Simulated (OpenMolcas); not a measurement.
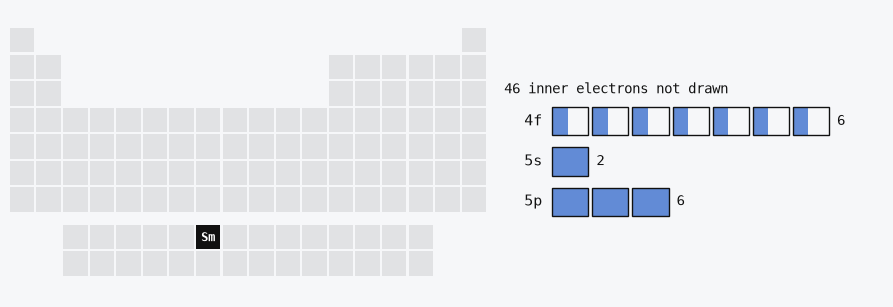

**Figure 1.** Left, the place of samarium in the periodic table; right, the outer shells of the leading configuration of the lowest level: a box for each of the 2l + 1 orbitals, shaded by the share of the shell that is filled, with the electron count at the right.

# Sm²⁺: multiconfigurational calculation (part 1 of 2)

System: Sm²⁺, among 3 point charges of −1 e at 2.33 Å, trigonal planar (D3h), whose field is part of the energies.
Method: state-averaged CASSCF, active space 6 electrons in the shell 4f, basis ANO-RCC-VDZP, DKH2 scalar Hamiltonian, spin-orbit coupling by RASSI with atomic mean-field integrals (OpenMolcas).

### Summary

- outcome: converged
- energy of the lowest spin-free term: −10419.25201 hartree
- energy of the lowest spin-orbit level: −10419.26370 hartree
- largest spread among components of a term: 0.3 cm⁻¹
- hardware: 1 thread of Arm Neoverse V1, 24 GiB of memory available, shared host
- wall time: 1.7 min

### Notes

Without dynamic correlation the splittings between terms come out too large, often by 20 to 50 %. Caveats: high states of lower spin left out of the spin-orbit mixing; point charges have no covalency; spin-free states above about 44,000 cm⁻¹ are left out of the spin-orbit step.

### Input
```
&GATEWAY
Coord
1

Sm 0.0 0.0 0.0
Basis=ANO-RCC-VDZP
Group=NoSym
NoMove
AngMom=0.0 0.0 0.0
AMFI
XField
3 Angstrom 0
2.330000 0.000000 0.000000 -1.000000
-1.165000 2.017839 0.000000 -1.000000
-1.165000 -2.017839 0.000000 -1.000000
&SEWARD
&RASSCF
FileOrb=start.orb
Symmetry=1
Spin=7
nActEl=6 0 0
Inactive=27
Ras2=7
CIRoot=7 7 1
SDav=7
CIMx=300
Iter=120 100
PrWF=0.3
OrbListing=Nothing
MaxOrb=0
>>> COPY $Project.JobIph JOB001
&RASSCF
FileOrb=start.orb
Symmetry=1
Spin=5
nActEl=6 0 0
Inactive=27
Ras2=7
CIRoot=140 140 1
SDav=140
CIMx=300
Iter=120 100
PrWF=0.3
OrbListing=Nothing
MaxOrb=0
CIOnly
>>> COPY $Project.JobIph JOB002
&RASSCF
FileOrb=start.orb
Symmetry=1
Spin=3
nActEl=6 0 0
Inactive=27
Ras2=7
CIRoot=162 162 1
SDav=588
CIMx=300
Iter=120 100
PrWF=0.3
OrbListing=Nothing
MaxOrb=0
CIOnly
>>> COPY $Project.JobIph JOB003
&RASSCF
FileOrb=start.orb
Symmetry=1
Spin=1
nActEl=6 0 0
Inactive=27
Ras2=7
CIRoot=162 162 1
SDav=490
CIMx=300
Iter=120 100
PrWF=0.3
OrbListing=Nothing
MaxOrb=0
CIOnly
>>> COPY $Project.JobIph JOB004
&RASSI
NrOfJobIphs=3 7 86 77
1 2 3 4 5 6 7
1 2 3 4 5 6 7 8 9 10 11 12 13 14 15 16 17 18 19 20 21 22 23 24 25 26 27
28 29 30 31 32 33 34 35 36 37 38 39 40 41 42 43 44 45 46 47 48 49 50 51
52 53 54 55 56 57 58 59 60 61 62 63 64 65 66 67 68 69 70 71 72 73 74 75
76 77 78 79 80 81 82 83 84 85 86
1 2 3 4 5 6 7 8 9 10 11 12 13 14 15 16 17 18 19 20 21 22 23 24 25 26 27
28 29 30 31 32 33 34 35 36 37 38 39 40 41 42 43 44 45 46 47 48 49 50 51
52 53 54 55 56 57 58 59 60 61 62 63 64 65 66 67 68 69 70 71 72 73 74 75
76 77
IphNames
JOB001
JOB002
JOB003
EJob
SpinOrbit
DIPRint=1.0
SOCoupling=1000.0
Subsets=2
Property=9
'ANGMOM' 1 'ANGMOM' 2 'ANGMOM' 3 'MLTPL  1' 1 'MLTPL  1' 2 'MLTPL  1' 3
'AMFI' 1 'AMFI' 2 'AMFI' 3
SOProperty=3
'ANGMOM' 1 'ANGMOM' 2 'ANGMOM' 3
```

The file start.orb holds starting orbitals from an earlier step. A driver script formed the levels outside the program, from RASSI's spin-orbit matrix and the active-space energies, averaged over the components of each term or state.

Command:
```bash
OMP_NUM_THREADS=1 MOLCAS_MEM=2252 MOLCAS_PROJECT=a pymolcas a.inp > a.log  # once for each step of the input, in one work folder
```

### Log (extracts)
```
--- SEWARD ---
Basis set label: SM.ANO-RCC...7S6P4D2F1G.

      Electronic valence basis set:
      ------------------
      Associated Effective Charge  62.000000 au
      Associated Actual Charge     62.000000 au
      Nuclear Model: Point charge

      Shell  nPrim  nBasis  Cartesian Spherical Contaminant
         s      25       7        X
         p      22       6        X
         d      15       4                 X
         f      11       2                 X
         g       4       1                 X
                  Relativistic Douglas-Kroll-Hess integrals:
                    - DKH order of Hamiltonian: 2
                    - DKH order of Properties : 0
                  Atomic mean-field integrals
--- RASSCF ---
Wave function specifications:
      -----------------------------

      Number of closed shell electrons          54
      Number of electrons in active shells       6
      Max number of holes in RAS1 space          0
      Max nr of electrons in RAS3 space          0
      Number of inactive orbitals               27
      Number of active orbitals                  7
      Number of secondary orbitals              34
      Spin quantum number                      3.0
      State symmetry                             1
Orbital specifications:
      -----------------------

      Symmetry species                           1
                                                 a
      Frozen orbitals                            0
      Inactive orbitals                         27
      Active orbitals                            7
      RAS1 orbitals                              0
      RAS2 orbitals                              7
      RAS3 orbitals                              0
      Secondary orbitals                        34
      Deleted orbitals                           0
      Number of basis functions                 68
      Number of CSFs                             7
      Number of root(s) required                 7
      Iter CI   SX   CI       RASSCF       Energy    max ROT     max BLB   max BLB  Level Ln srch  Step   QN
          iter iter root      energy       change     param      element    value   shift minimum  type update
 Nr of preliminary CI iterations:   1
      Total energies have been shifted. Add               -10000.00 au
        1   1    9    0  -419.23551818    0.00E+00  -2.54E-02   27  42 1  7.35E-02*  0.70   0.00    SX    NO
        2   1    8    0  -419.24445657   -8.94E-03* -1.29E-02   18  42 1  3.58E-02*  0.60   0.00    SX    NO
        3   1    8    0  -419.24660203   -2.15E-03* -7.76E-03   27  42 1  1.94E-02*  0.66   0.00    SX    NO
        4   1    8    0  -419.24729331   -6.91E-04*  4.36E-03   18  42 1  1.18E-02*  0.62   0.00    SX    NO
        5   1    7    0  -419.24751995   -2.27E-04*  1.93E-03   18  42 1 -6.66E-03*  0.64   0.68    QN   YES
        6   1    7    0  -419.24762735   -1.07E-04*  2.49E-03   26  43 1 -2.13E-03*  0.64   1.20    QN   YES
        7   1    7    0  -419.24764422   -1.69E-05*  1.70E-03   25  47 1  7.97E-04*  0.64   1.69    LS   YES
        8   1    7    0  -419.24764758   -3.36E-06*  1.12E-03   27  42 1 -1.01E-03*  0.64   1.01    QN   YES
        9   1    6    0  -419.24765096   -3.39E-06*  7.11E-04   27  42 1 -3.44E-04*  0.64   1.64    LS   YES
       10   1    6    0  -419.24765157   -6.05E-07*  4.12E-04   26  43 1  4.10E-04*  0.64   1.00    QN   YES
       11   1    6    0  -419.24765203   -4.62E-07*  5.54E-04   26  43 1  2.46E-04*  0.64   2.35    LS   YES
       12   1    5    0  -419.24765226   -2.27E-07* -6.30E-05   26  38 1  8.16E-05   0.64   1.00    QN   YES
       13   1    5    0  -419.24765227   -1.84E-08*  7.25E-05   26  38 1  4.28E-05   0.64   2.01    QN   YES
       14   1    4    0  -419.24765228   -7.00E-09   1.11E-05   24  45 1  7.14E-06   0.64   1.05    QN   YES
      Convergence after 14 iterations
       15   1    4    0  -419.24765228   -2.66E-10   1.11E-05   24  45 1  4.11E-06   0.64   1.05    QN   YES
      Natural orbitals and occupation numbers for root  1
      sym 1:   0.000000   1.000000   1.000000   1.000000   1.000000   1.000000   1.000000
      Natural orbitals and occupation numbers for root  2
      sym 1:  -0.000000   1.000000   1.000000   1.000000   1.000000   1.000000   1.000000
      Natural orbitals and occupation numbers for root  3
      sym 1:   1.000000   0.000000   1.000000   1.000000   1.000000   1.000000   1.000000
::    RASSCF root number  1 Total energy: -10419.25200717
::    RASSCF root number  2 Total energy: -10419.25179308
::    RASSCF root number  3 Total energy: -10419.24726163
::    RASSCF root number  4 Total energy: -10419.24726163
::    RASSCF root number  5 Total energy: -10419.24531057
::    RASSCF root number  6 Total energy: -10419.24531057
::    RASSCF root number  7 Total energy: -10419.24462131
--- RASSCF ---
Wave function specifications:
      -----------------------------

      Number of closed shell electrons          54
      Number of electrons in active shells       6
      Max number of holes in RAS1 space          0
      Max nr of electrons in RAS3 space          0
      Number of inactive orbitals               27
      Number of active orbitals                  7
      Number of secondary orbitals              34
      Spin quantum number                      2.0
      State symmetry                             1
Orbital specifications:
      -----------------------

      Symmetry species                           1
                                                 a
      Frozen orbitals                            0
      Inactive orbitals                         27
      Active orbitals                            7
      RAS1 orbitals                              0
      RAS2 orbitals                              7
      RAS3 orbitals                              0
      Secondary orbitals                        34
      Deleted orbitals                           0
      Number of basis functions                 68
      Number of CSFs                           140
      Number of root(s) required               140
      Iter CI   SX   CI       RASSCF       Energy    max ROT     max BLB   max BLB  Level Ln srch  Step   QN
          iter iter root      energy       change     param      element    value   shift minimum  type update
 Nr of preliminary CI iterations:   1
        1   1    0    0-10419.04755819    0.00E+00   0.00E+00   31  56 1 -1.79E-02*  0.00   0.00    SX    NO
      Natural orbitals and occupation numbers for root  1
      sym 1:   0.761836   0.833017   0.902121   0.924537   0.901620   0.913076   0.763794
      Natural orbitals and occupation numbers for root  2
      sym 1:   0.763790   0.913080   0.901762   0.924533   0.901979   0.833016   0.761840
      Natural orbitals and occupation numbers for root  3
      sym 1:   0.925607   0.814753   0.794775   0.763429   0.875124   0.914012   0.912299
::    RASSCF root number  1 Total energy: -10419.14972137
::    RASSCF root number  2 Total energy: -10419.14972137
::    RASSCF root number  3 Total energy: -10419.14884226
::    RASSCF root number  4 Total energy: -10419.14884226
::    RASSCF root number  5 Total energy: -10419.14834220
::    RASSCF root number  6 Total energy: -10419.13511774
::    RASSCF root number  7 Total energy: -10419.13511774
::    RASSCF root number  8 Total energy: -10419.13511569
::    RASSCF root number  9 Total energy: -10419.13511569
::    RASSCF root number 10 Total energy: -10419.13505429
::    RASSCF root number 11 Total energy: -10419.13500159
::    RASSCF root number 12 Total energy: -10419.13494367
::    RASSCF root number 13 Total energy: -10419.13493965
::    RASSCF root number 14 Total energy: -10419.13492516
::    RASSCF root number 15 Total energy: -10419.13492516
::    RASSCF root number 16 Total energy: -10419.13485304
::    RASSCF root number 17 Total energy: -10419.13485304
::    RASSCF root number 18 Total energy: -10419.13482326
::    RASSCF root number 19 Total energy: -10419.13442993
::    RASSCF root number 20 Total energy: -10419.13442993
::    RASSCF root number 21 Total energy: -10419.13335555
::    RASSCF root number 22 Total energy: -10419.13335555
::    RASSCF root number 23 Total energy: -10419.13163871
::    RASSCF root number 24 Total energy: -10419.13163871
::    RASSCF root number 25 Total energy: -10419.13000707
::    RASSCF root number 26 Total energy: -10419.12998029
::    RASSCF root number 27 Total energy: -10419.12889697
::    RASSCF root number 28 Total energy: -10419.12889697
::    RASSCF root number 29 Total energy: -10419.12840827
::    RASSCF root number 30 Total energy: -10419.12840827
--- RASSCF ---
Wave function specifications:
      -----------------------------

      Number of closed shell electrons          54
      Number of electrons in active shells       6
      Max number of holes in RAS1 space          0
      Max nr of electrons in RAS3 space          0
      Number of inactive orbitals               27
      Number of active orbitals                  7
      Number of secondary orbitals              34
      Spin quantum number                      1.0
      State symmetry                             1
Orbital specifications:
      -----------------------

      Symmetry species                           1
                                                 a
      Frozen orbitals                            0
      Inactive orbitals                         27
      Active orbitals                            7
      RAS1 orbitals                              0
      RAS2 orbitals                              7
      RAS3 orbitals                              0
      Secondary orbitals                        34
      Deleted orbitals                           0
      Number of basis functions                 68
      Number of CSFs                           588
      Number of root(s) required               162
      Iter CI   SX   CI       RASSCF       Energy    max ROT     max BLB   max BLB  Level Ln srch  Step   QN
          iter iter root      energy       change     param      element    value   shift minimum  type update
 Nr of preliminary CI iterations:   1
        1   1    0    0-10419.04143900    0.00E+00   0.00E+00   31  56 1 -2.07E-02*  0.00   0.00    SX    NO
      Natural orbitals and occupation numbers for root  1
      sym 1:   0.829756   0.860452   0.870434   0.876310   0.870434   0.860452   0.832162
      Natural orbitals and occupation numbers for root  2
      sym 1:   0.820166   0.870059   0.856998   0.891657   0.871497   0.870016   0.819606
      Natural orbitals and occupation numbers for root  3
      sym 1:   0.819408   0.869966   0.871417   0.891657   0.857106   0.870110   0.820337
::    RASSCF root number  1 Total energy: -10419.06587388
::    RASSCF root number  2 Total energy: -10419.06577891
::    RASSCF root number  3 Total energy: -10419.06577891
::    RASSCF root number  4 Total energy: -10419.06230364
::    RASSCF root number  5 Total energy: -10419.06227227
::    RASSCF root number  6 Total energy: -10419.06227227
::    RASSCF root number  7 Total energy: -10419.06217618
::    RASSCF root number  8 Total energy: -10419.06217618
::    RASSCF root number  9 Total energy: -10419.06202296
::    RASSCF root number 10 Total energy: -10419.06199371
::    RASSCF root number 11 Total energy: -10419.06175988
::    RASSCF root number 12 Total energy: -10419.06175988
::    RASSCF root number 13 Total energy: -10419.06141920
::    RASSCF root number 14 Total energy: -10419.06141920
::    RASSCF root number 15 Total energy: -10419.06097238
::    RASSCF root number 16 Total energy: -10419.06097190
::    RASSCF root number 17 Total energy: -10419.06040981
::    RASSCF root number 18 Total energy: -10419.06040981
::    RASSCF root number 19 Total energy: -10419.05973610
::    RASSCF root number 20 Total energy: -10419.05973610
::    RASSCF root number 21 Total energy: -10419.05897924
::    RASSCF root number 22 Total energy: -10419.05897924
::    RASSCF root number 23 Total energy: -10419.05820539
::    RASSCF root number 24 Total energy: -10419.05820539
::    RASSCF root number 25 Total energy: -10419.05753080
::    RASSCF root number 26 Total energy: -10419.05753080
::    RASSCF root number 27 Total energy: -10419.05690610
::    RASSCF root number 28 Total energy: -10419.05690610
::    RASSCF root number 29 Total energy: -10419.05689992
::    RASSCF root number 30 Total energy: -10419.05689992
--- RASSCF ---
Wave function specifications:
      -----------------------------

      Number of closed shell electrons          54
      Number of electrons in active shells       6
      Max number of holes in RAS1 space          0
      Max nr of electrons in RAS3 space          0
      Number of inactive orbitals               27
      Number of active orbitals                  7
      Number of secondary orbitals              34
      Spin quantum number                      0.0
      State symmetry                             1
Orbital specifications:
      -----------------------

      Symmetry species                           1
                                                 a
      Frozen orbitals                            0
      Inactive orbitals                         27
      Active orbitals                            7
      RAS1 orbitals                              0
      RAS2 orbitals                              7
      RAS3 orbitals                              0
      Secondary orbitals                        34
      Deleted orbitals                           0
      Number of basis functions                 68
      Number of CSFs                           490
      Number of root(s) required               162
      Iter CI   SX   CI       RASSCF       Energy    max ROT     max BLB   max BLB  Level Ln srch  Step   QN
          iter iter root      energy       change     param      element    value   shift minimum  type update
 Nr of preliminary CI iterations:   1
        1   1    0    0-10418.99425818    0.00E+00   0.00E+00   31  56 1 -2.45E-02*  0.00   0.00    SX    NO
      Natural orbitals and occupation numbers for root  1
      sym 1:   0.836263   0.865007   0.858930   0.876441   0.858930   0.865007   0.839421
      Natural orbitals and occupation numbers for root  2
      sym 1:   0.611621   1.082189   0.758922   1.092570   0.758923   1.082189   0.613586
      Natural orbitals and occupation numbers for root  3
      sym 1:   0.471462   1.063058   0.799014   1.130971   0.987308   0.997710   0.550477
::    RASSCF root number  1 Total energy: -10419.02798849
::    RASSCF root number  2 Total energy: -10419.02618148
::    RASSCF root number  3 Total energy: -10419.02612421
::    RASSCF root number  4 Total energy: -10419.02612421
::    RASSCF root number  5 Total energy: -10419.02595506
::    RASSCF root number  6 Total energy: -10419.02595506
::    RASSCF root number  7 Total energy: -10419.02568425
::    RASSCF root number  8 Total energy: -10419.02567840
::    RASSCF root number  9 Total energy: -10419.02531348
::    RASSCF root number 10 Total energy: -10419.02531348
::    RASSCF root number 11 Total energy: -10419.02486349
::    RASSCF root number 12 Total energy: -10419.02486349
::    RASSCF root number 13 Total energy: -10419.02434455
::    RASSCF root number 14 Total energy: -10419.02434408
::    RASSCF root number 15 Total energy: -10419.02377141
::    RASSCF root number 16 Total energy: -10419.02377141
::    RASSCF root number 17 Total energy: -10419.02316412
::    RASSCF root number 18 Total energy: -10419.02316412
::    RASSCF root number 19 Total energy: -10419.02254243
::    RASSCF root number 20 Total energy: -10419.02254243
::    RASSCF root number 21 Total energy: -10419.02191471
::    RASSCF root number 22 Total energy: -10419.02191471
::    RASSCF root number 23 Total energy: -10419.02125930
::    RASSCF root number 24 Total energy: -10419.02125930
::    RASSCF root number 25 Total energy: -10419.02051736
::    RASSCF root number 26 Total energy: -10419.02051736
::    RASSCF root number 27 Total energy: -10419.01916347
::    RASSCF root number 28 Total energy: -10419.01916201
::    RASSCF root number 29 Total energy: -10419.01916201
::    RASSCF root number 30 Total energy: -10419.01915440
```

(Continued in part 2.)
